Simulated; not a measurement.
**FeSb$_{2}$: single-point calculation**

The run: single-point calculation of FeSb$_{2}$ (6 atoms in the cell). Method and program: DFT, PBE, paw_fr, spin-orbit coupling.

The structure derives from an entry of the Crystallography Open Database. Figures and captions count atoms from 1; the log counts them from 0 in places.

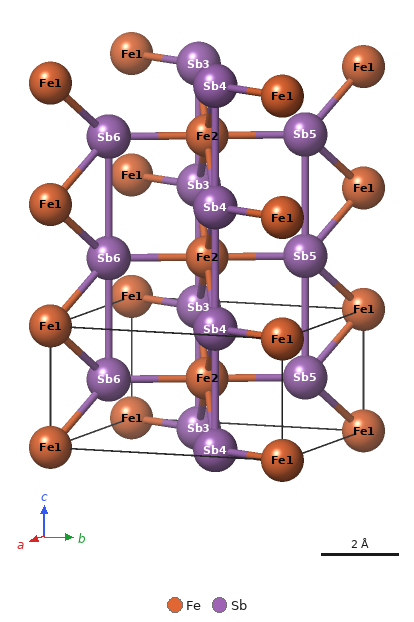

The structure (ball-and-stick view of the cell of the calculation, repeated 1 × 1 × 3, seen slightly off an axis; atoms are numbered from 1 in the order of the input). An atom can appear more than once, as a periodic image.

Input file:
```yaml
crystal:
  lattice:
    - [5.811751446518, -6.34119158287e-07, 0.0]
    - [-7.107422523047e-07, 6.527578899026, 0.0]
    - [0.0, 0.0, 3.213806391213]
  atoms:
    - { symbol: Fe, position: [0.0, 0.0, 0.00162461211047], spin: 2.5, spin_axis: [0, 0, 1] }
    - { symbol: Fe, position: [0.5, 0.5, 0.5016246057558], spin: 2.5, spin_axis: [0, 0, -1] }
    - { symbol: Sb, position: [0.1924196828062, 0.3563556524997, 0.001887691373815] }
    - { symbol: Sb, position: [0.8075803171938, 0.6436443475003, 0.001887691373815] }
    - { symbol: Sb, position: [0.3075799671637, 0.8563561176995, 0.5018876996931] }
    - { symbol: Sb, position: [0.6924200328363, 0.1436438823005, 0.5018876996931] }
basis:
  ecutwfc: 420
  ecutrho_ratio: 4
kpoints:
  mp_grid: { grid: [2, 2, 4] }
hamiltonian:
  xc: pbe
  pseudopotentials: { kind: paw_fr }
scf:
  occupations: { method: gaussian, width: 0.05 }
output:
  forces: true
  stress: true
magnetization:
  noncollinear: true
  spin_orbit: true
```

Run on 4 threads of Arm Neoverse V2, 24 GiB of memory available, shared host.

Launch command:
```bash
dft run input.yaml --threads 4 --pin off --max-ram 8192MiB --backend cpu --events-out ev --progress --plain --runs-dir out
```

Log:
```
Warning: the atoms were moved onto the symmetric positions of the space group found under crystal.symmetry.tolerance 1.0e-5 (fractional; no operation is sought that the atoms, as they stand in a round, miss by more than twice it, and no atom is moved by as much as it), and the run uses the moved positions. Before a round's move an operation carried an atom to 3.66e-6 Å from where it should land, the largest such distance. Atom 2 (counting from 0) moved farthest, by 1.83e-6 Å; the longest move in fractions of the cell, of whichever atom, is 0.02 of the tolerance, in 1 round. To run the atoms as typed, lower crystal.symmetry.tolerance until the operations that they miss are no longer found, or set crystal.symmetry.detect: false (a key that needs symmetry detection or time reversal refuses this as the deck is read). The positions used, in the order of the run's atom list: position: [0.0, 0.0, 0.0016246089331350406]; position: [0.5, 0.5, 0.5016246089331351]; position: [0.19241985782125004, 0.35635588509960003, 0.001887695533457461]; position: [0.80758014217875, 0.6436441149004, 0.001887695533457461]; position: [0.30758014217874996, 0.8563558850996, 0.5018876955334575]; position: [0.69241985782125, 0.14364411490039997, 0.5018876955334575]; The lattice was moved too: crystal.lattice keeps the space group found at crystal.symmetry.tolerance 1.0e-5 only nearly: the operation that it misses by the most changes a squared length by the fraction 4.36e-7. The run uses the lattice that is a stretch of the typed one, with no rotation, onto the one that keeps every operation to a double's rounding (on a very oblique basis the stretch itself rounds by more); the deck's lattice vector that moved farthest moved by 7.11e-7 Å. To run the lattice as typed, set crystal.symmetry.tolerance under 4.35e-7, the least fraction by which an operation that the lattice misses changes a squared length (the same key also sets how far an atom may lie from its image, so lowering it can lose operations that the atoms keep only within it), or set crystal.symmetry.detect: false, as for the atoms. crystal.lattice made exact, in Å and degrees: [[5.811751446518034, -6.591666146182762e-10, 0.0], [7.403554890670921e-10, 6.5275788990260395, 0.0], [0.0, 0.0, 3.213806391213]]. Pasted over the deck's crystal.lattice, beside positions in fractional coordinates, it runs the same cell (given as lengths and angles, that cell in the form's own orientation, a rigid turn of the misfit's size from the one run here, for which a checkpoint.post_process_only pass over this run's state can be refused: where this run relaxes nothing, give such a pass this deck's own crystal.lattice, as typed; behind a relaxation, as crystal.lattice, the state's own cell, identity.cell in its checkpoint.json), and a matrix so pasted ends this notice, except on a very skew basis of the lattice, where the rounding of the pasted numbers themselves can read as a misfit: the cell is then moved again, and that move is told again. The lattice as run is in this notice's lattice.as_run_ang field (Run.prep()["deck_notices"] in Python, the deck_notice line of an events file, deck_notices of dft run --dry-run=json, or deck_notices in record.json in the deck's checkpoint.write directory).
Warning: output.stress: scf.convergence.dr2_threshold = 1e-7 eV (the SCF's general default) is looser than the 6e-10 eV advised for a printed stress (1e-10 eV for each atom of the cell: 6). What an SCF threshold leaves in a stress goes as its square root, and in the free energy as the threshold itself, and one threshold admits the most on a small cell: of the crystals measured, under no hybrid functional and no lock of the moments, on runs that ended without the residual-converged pass, on stresses that held no estimate of that error, the worst erred by over 100 MPa in a component at 1e-7 eV an atom and by under 5 at 1e-10. Set scf.convergence.dr2_threshold to 6e-10 eV or tighter. The threshold is an SCF's pass mark: one that does not reach it within its budget of iterations ends unconverged, or closes short of it on a stop that the run arms, and scf.convergence.dr2_threshold's page says what that costs each kind of run
Engine: dft, aarch64-unknown-linux-gnu
Pseudopotentials: kind: paw_fr
Pseudopotential: Fe, paw_fr, valence charge 16, recommended cutoff 420 eV (normal), Fe.paw#standard-fr
Pseudopotential: Sb, paw_fr, valence charge 15, recommended cutoff 420 eV (normal), Sb.paw#standard-fr
Functional definition: PBE
  parameter kappa = 0.804
  parameter beta = 0.06672455060314922
  exchange = pbe_x(kappa = kappa, mu = beta*pi^2/3)
  correlation = pbe_c(beta = beta)
Crystal: 6 atoms, lattice volume = 121.921 Å³
Basis set: ecut = 420 eV, 2397 PW (Γ), exchange–correlation on 80×90×48 points (8 copies of the dense FFT grid, shifted against one another)
Bands: 112, of which v1, the nominal top of the filled ones, is band 92 counted from 1 (91 counted from 0)
Symmetry: 4 space group operations
Magnetic group: BNS 34.156 (UNI 254), of the structure as read, at distance tolerance 5.0e-5 Å
k-points: 16
Projection manifold: j_resolved (fully-relativistic pseudo-atomic orbitals)
Non-local potential: Fe, projectors of the file, l = 0: 3, l = 1: 4, l = 2: 6, l = 3: 2
Non-local potential: Sb, projectors of the file, l = 0: 2, l = 1: 4, l = 2: 4, l = 3: 4
PAW form: soft (Blöchl's): semilocal exchange-correlation on the pseudo side does not see the compensation charge
PAW one-centre angular grid: Fe, 590 points (default); XC on 64 Gauss nodes
PAW one-centre angular grid: Sb, 590 points (default); XC on 96 Gauss nodes
Initial density: superposition of atomic densities (chi_scale 0.1, normalization cell)
Starting moments: Σ|m| = 5 μB on 2 of 6 sites
Initial wavefunctions: pseudopotential atomic-orbital guess
Functional: x = pbe(κ = 0.804, μ = 0.2195149727645171), c = pbe(β = 0.06672455060314922)
SCF iter   1: F=—  HF=-34912.955051 eV  |F-HF|=—  |Δ(HF+E_count)|=         —  Δρ=1.59e-1  dr2=4.63e1  dr2_m=4.42e0  ethr=3.10e-3  |M|=1.30e-16 ∫|m|=2.45e0 μB  |m|>n=0.0e0 m-floor=0.0e0 τ_xc=0.0e0 mc-row=0.0e0  β_m=0.30  ⟨swp⟩=6.7  Hψ=8210  notcnv=0  defer=65
preconditioner: auto → Kerker (q_TF=auto, 2.603 Å⁻¹)  [metal: Δε(μ)=0.018 eV  Ē_g=19.588 eV  σ=0.050 eV  W_gap=0.19  n_scr=38 (ndim 8)  ℏωp=29.3 eV  f_vac=0.000  D(μ)=4.03/eV (n_scr^D=38)]
spin=Noncollinear: Kerker preconditioning applied to the charge; magnetization (m_x, m_y, m_z) channels mix plain (no charge-response kernel on spin).
SCF iter   2: F=—  HF=-34910.874499 eV  |F-HF|=—  |Δ(HF+E_count)|=    2.08e0  Δρ=1.28e-1  dr2=1.24e1  dr2_m=5.37e-1  ethr=3.10e-3  |M|=2.41e-16 ∫|m|=3.70e0 μB  |m|>n=0.0e0 m-floor=0.0e0 τ_xc=1.2e-3 mc-row=0.0e0  β_m=0.30  ⟨swp⟩=3.0  Hψ=3832  notcnv=0  defer=196
SCF iter   3: F=—  HF=-34909.522052 eV  |F-HF|=—  |Δ(HF+E_count)|=    1.35e0  Δρ=4.79e-2  dr2=2.71e0  dr2_m=6.42e-1  ethr=3.10e-3  |M|=4.41e-16 ∫|m|=3.18e0 μB  |m|>n=0.0e0 m-floor=0.0e0 τ_xc=2.3e-3 mc-row=0.0e0  β_m=0.30  ⟨swp⟩=2.6  Hψ=3610  notcnv=0  defer=210
SCF iter   4: F=—  HF=-34909.112154 eV  |F-HF|=—  |Δ(HF+E_count)|=   4.10e-1  Δρ=1.74e-2  dr2=4.92e-1  dr2_m=6.55e-2  ethr=2.94e-3  |M|=5.61e-16 ∫|m|=3.64e0 μB  |m|>n=0.0e0 m-floor=0.0e0 τ_xc=3.5e-3 mc-row=0.0e0  β_m=1.00  ⟨swp⟩=2.9  Hψ=3695  notcnv=0  defer=214
SCF iter   5: F=—  HF=-34909.020882 eV  |F-HF|=—  |Δ(HF+E_count)|=   9.13e-2  Δρ=1.24e-2  dr2=1.48e-1  dr2_m=1.23e-2  ethr=5.35e-4  |M|=2.01e-16 ∫|m|=3.60e0 μB  |m|>n=0.0e0 m-floor=0.0e0 τ_xc=4.7e-3 mc-row=0.0e0  β_m=0.30  ⟨swp⟩=2.1  Hψ=2373  notcnv=0  defer=214
SCF iter   6: F=—  HF=-34909.021324 eV  |F-HF|=—  |Δ(HF+E_count)|=   4.42e-4  Δρ=1.47e-2  dr2=1.49e-1  dr2_m=3.67e-2  ethr=1.61e-4  |M|=2.81e-16 ∫|m|=3.45e0 μB  |m|>n=0.0e0 m-floor=0.0e0 τ_xc=5.8e-3 mc-row=0.0e0  β_m=0.30  ⟨swp⟩=2.4  Hψ=2208  notcnv=0  defer=214
Mixer restart at iter 6: flushing history
spin-set hold released at iteration 6 (site moments contracting): the magnetisation degrees of freedom join the quasi-Newton model from the next iteration; the mixer history was flushed
SCF iter   7: F=—  HF=-34909.019430 eV  |F-HF|=—  |Δ(HF+E_count)|=   1.89e-3  Δρ=6.71e-3  dr2=3.36e-2  dr2_m=1.27e-2  ethr=1.61e-4  |M|=1.80e-16 ∫|m|=3.48e0 μB  |m|>n=0.0e0 m-floor=0.0e0 τ_xc=6.6e-3 mc-row=0.0e0  β_m=0.33  ⟨swp⟩=2.1  Hψ=2303  notcnv=0  defer=210
SCF iter   8: F=—  HF=-34909.023751 eV  |F-HF|=—  |Δ(HF+E_count)|=   4.32e-3  Δρ=7.73e-3  dr2=4.80e-2  dr2_m=1.69e-2  ethr=3.65e-5  |M|=3.81e-16 ∫|m|=3.41e0 μB  |m|>n=0.0e0 m-floor=0.0e0 τ_xc=7.5e-3 mc-row=0.0e0  β_m=0.21  ⟨swp⟩=2.1  Hψ=3118  notcnv=0  defer=210
SCF iter   9: F=—  HF=-34909.027216 eV  |F-HF|=—  |Δ(HF+E_count)|=   3.47e-3  Δρ=6.09e-3  dr2=1.15e-3  dr2_m=1.05e-2  ethr=3.65e-5  |M|=3.21e-16 ∫|m|=3.39e0 μB  |m|>n=0.0e0 m-floor=0.0e0 τ_xc=8.8e-3 mc-row=0.0e0  β_m=0.13  ⟨swp⟩=2.0  Hψ=2082  notcnv=0  defer=210
SCF iter  10: F=—  HF=-34909.031978 eV  |F-HF|=—  |Δ(HF+E_count)|=   4.76e-3  Δρ=4.69e-3  dr2=1.12e-3  dr2_m=6.25e-3  ethr=1.25e-6  |M|=1.80e-16 ∫|m|=3.35e0 μB  |m|>n=0.0e0 m-floor=0.0e0 τ_xc=1.0e-2 mc-row=0.0e0  β_m=0.47  ⟨swp⟩=2.0  Hψ=3062  notcnv=0  defer=210
SCF iter  11: F=—  HF=-34909.037470 eV  |F-HF|=—  |Δ(HF+E_count)|=   5.49e-3  Δρ=1.61e-3  dr2=6.37e-4  dr2_m=7.31e-4  ethr=1.22e-6  |M|=8.02e-17 ∫|m|=3.22e0 μB  |m|>n=0.0e0 m-floor=0.0e0 τ_xc=1.6e-2 mc-row=0.0e0  β_m=0.53  ⟨swp⟩=2.6  Hψ=3265  notcnv=0  defer=210
SCF iter  12: F=—  HF=-34909.037514 eV  |F-HF|=—  |Δ(HF+E_count)|=   4.33e-5  Δρ=1.01e-3  dr2=1.21e-4  dr2_m=2.87e-4  ethr=6.92e-7  |M|=5.82e-16 ∫|m|=3.22e0 μB  |m|>n=0.0e0 m-floor=0.0e0 τ_xc=1.6e-2 mc-row=0.0e0  β_m=0.76  ⟨swp⟩=2.0  Hψ=3262  notcnv=0  defer=210
SCF iter  13: F=—  HF=-34909.037746 eV  |F-HF|=—  |Δ(HF+E_count)|=   2.32e-4  Δρ=3.67e-4  dr2=1.71e-4  dr2_m=1.74e-5  ethr=1.31e-7  |M|=6.02e-17 ∫|m|=3.19e0 μB  |m|>n=0.0e0 m-floor=0.0e0 τ_xc=1.7e-2 mc-row=0.0e0  β_m=0.81  ⟨swp⟩=2.0  Hψ=3058  notcnv=0  defer=210
SCF iter  14: F=—  HF=-34909.037752 eV  |F-HF|=—  |Δ(HF+E_count)|=   5.82e-6  Δρ=6.10e-5  dr2=3.74e-6  dr2_m=1.14e-6  ethr=1.31e-7  |M|=2.81e-16 ∫|m|=3.18e0 μB  |m|>n=0.0e0 m-floor=0.0e0 τ_xc=1.7e-2 mc-row=0.0e0  β_m=0.91  ⟨swp⟩=2.0  Hψ=1960  notcnv=0  defer=210
SCF iter  15: F=—  HF=-34909.037734 eV  |F-HF|=—  |Δ(HF+E_count)|=   1.83e-5  Δρ=5.11e-5  dr2=2.50e-6  dr2_m=8.94e-8  ethr=4.07e-9  |M|=1.20e-16 ∫|m|=3.18e0 μB  |m|>n=0.0e0 m-floor=0.0e0 τ_xc=1.7e-2 mc-row=0.0e0  β_m=0.95  ⟨swp⟩=2.0  Hψ=3100  notcnv=0  defer=210
SCF iter  16: F=—  HF=-34909.037734 eV  |F-HF|=—  |Δ(HF+E_count)|=   5.52e-8  Δρ=3.16e-5  dr2=1.02e-6  dr2_m=3.47e-8  ethr=2.72e-9  |M|=1.40e-16 ∫|m|=3.18e0 μB  |m|>n=0.0e0 m-floor=0.0e0 τ_xc=1.7e-2 mc-row=0.0e0  β_m=0.95  ⟨swp⟩=2.0  Hψ=2048  notcnv=0  defer=210
SCF iter  17: F=—  HF=-34909.037734 eV  |F-HF|=—  |Δ(HF+E_count)|=   1.92e-9  Δρ=1.65e-5  dr2=3.19e-7  dr2_m=2.68e-9  ethr=1.11e-9  |M|=1.00e-16 ∫|m|=3.18e0 μB  |m|>n=0.0e0 m-floor=0.0e0 τ_xc=1.7e-2 mc-row=0.0e0  β_m=0.98  ⟨swp⟩=1.7  Hψ=1637  notcnv=0  defer=210
SCF iter  18: F=-34909.037733 eV  HF=-34909.037733 eV  |F-HF|=6.91e-9  |Δ(HF+E_count)|=   1.84e-8  Δρ=2.89e-6  dr2=6.85e-9  dr2_m=2.77e-10  ethr=1.09e-10  |M|=1.40e-16 ∫|m|=3.18e0 μB  |m|>n=0.0e0 m-floor=0.0e0 τ_xc=1.7e-2 mc-row=0.0e0  ⟨swp⟩=3.8  Hψ=4866  notcnv=0
SCF 1 converged in 18 iterations: F = -34909.037733 eV  dr2 = 6.85e-9
  greatest PAW one-centre occupation: 1.000 electrons in one spin orbital (limit 2), on the Fe atom at site 1 (counted from 0), in its partial waves of l = 1
```

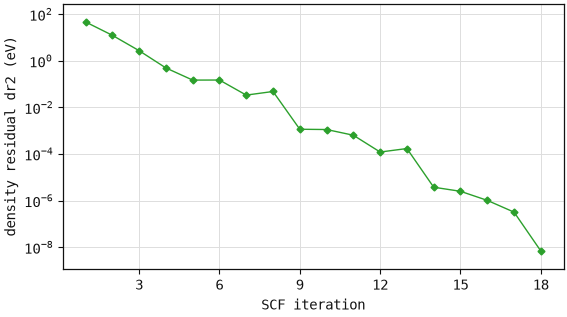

Convergence of the self-consistent field: density residual dr2 against the SCF iteration. The residual falls almost steadily, with no more than small rises.

```
SCF converged after 18 iterations
Magnetization: |M| = 0.0000 μB,  M = (-0.0000, -0.0000, -0.0000) μB
Absolute magnetization: 3.1904 μB (∫|m|, with the PAW one-centre terms)
  site 0: m = (+0.0000, -0.0000, +1.3756) μB, |m| = 1.3756 μB  (R = 1.06 Å)
  site 1: m = (-0.0000, +0.0000, -1.3756) μB, |m| = 1.3756 μB  (R = 1.06 Å)
  site 2: m = (+0.0000, -0.0000, +0.0036) μB, |m| = 0.0036 μB  (R = 1.06 Å)
  site 3: m = (-0.0000, +0.0000, +0.0036) μB, |m| = 0.0036 μB  (R = 1.06 Å)
  site 4: m = (+0.0000, +0.0000, -0.0036) μB, |m| = 0.0036 μB  (R = 1.06 Å)
  site 5: m = (-0.0000, -0.0000, -0.0036) μB, |m| = 0.0036 μB  (R = 1.06 Å)
Free energy (F): -34909.037733 eV
Harris-Foulkes:  -34909.037733 eV  (|F-HF|=6.91e-9)
Internal energy: -34909.031671 eV  (E = F + TS)
E sigma→0 (E₀):  -34909.034702 eV
Entropy (-TS):   -0.006062 eV (-1.010 meV/atom)
Fermi energy:    13.528256 eV
--- Per-component energies (eV) ---
  E_band       = -1019.050231
  E_kinetic    = 1540.561118
  E_local      = -11053.781229  (includes V_loc(G=0)·N_el)
  E_nonlocal   = 1892.997324
  E_hartree    = 4941.474489
  E_xc         = -793.102498
  E_vxc        = -693.376528  (∫ρ·V_xc dr)
  E_paw        = -21051.935036  (= ΣΔE_a)
  E_vpaw       = -2588.395666  (= ΣTr[D̂ρ^β])
  E_aug_tail   = 0.001613  (compensation charges beyond the density's cutoff)
  E_ewald      = -10385.247453
  E_smearing   = -0.006062  (= −TS)
  E_closure    = 0.000000  (closes the sum)
  Σ components = -34909.037733   (vs F -34909.037733, Δ=0.00e0)
--- Forces (eV/Å), atoms counted from 1 ---
  atom   1  Fe    -0.00000000     0.00000000     0.00512115
  atom   2  Fe     0.00000000     0.00000000     0.00512115
  atom   3  Sb     0.05772399     0.02028332    -0.00256057
  atom   4  Sb    -0.05772399    -0.02028332    -0.00256057
  atom   5  Sb    -0.05772399     0.02028332    -0.00256057
  atom   6  Sb     0.05772399    -0.02028332    -0.00256057
  max |Σ_I F_I| component: 2.44e-9 eV/Å
--- Stress (GPa, compression-positive) ---
        0.878115       0.000000       0.000000
        0.000000       2.789303       0.000000
        0.000000       0.000000       3.785262
  P = ⅓ Tr σ = 2.4842 GPa (24.842 kbar)
```

Key numbers:

| quantity | value |
| --- | --- |
| outcome | converged |
| space group (tolerance 0.01 Å) | Pnnm (58) |
| electrons treated | 92 |
| free energy | −34909.0377 eV |
| Fermi energy | 13.528 eV |
| net moment of the cell | 0.00 μB |
| integrated absolute moment | 3.19 μB |
| pressure | 2.48 GPa |
| largest force (length of the vector) | 0.061 eV/Å |
| wall time | 33 s (CPU time 2.1 min) |
| peak memory | 1.5 GiB |

Remarks:

Settings chosen away from the usual ones: kpoints.mp_grid.grid = [2, 2, 4], hamiltonian.pseudopotentials = {"kind": "paw_fr"}, magnetization = {"noncollinear": true, "spin_orbit": true}. These settings are looser than, or depart from, a standard set-up, so the numbers are not reference values for this system. Warnings of the run: the SCF threshold is looser than advised for the printed stress; the structure was made exactly symmetric.
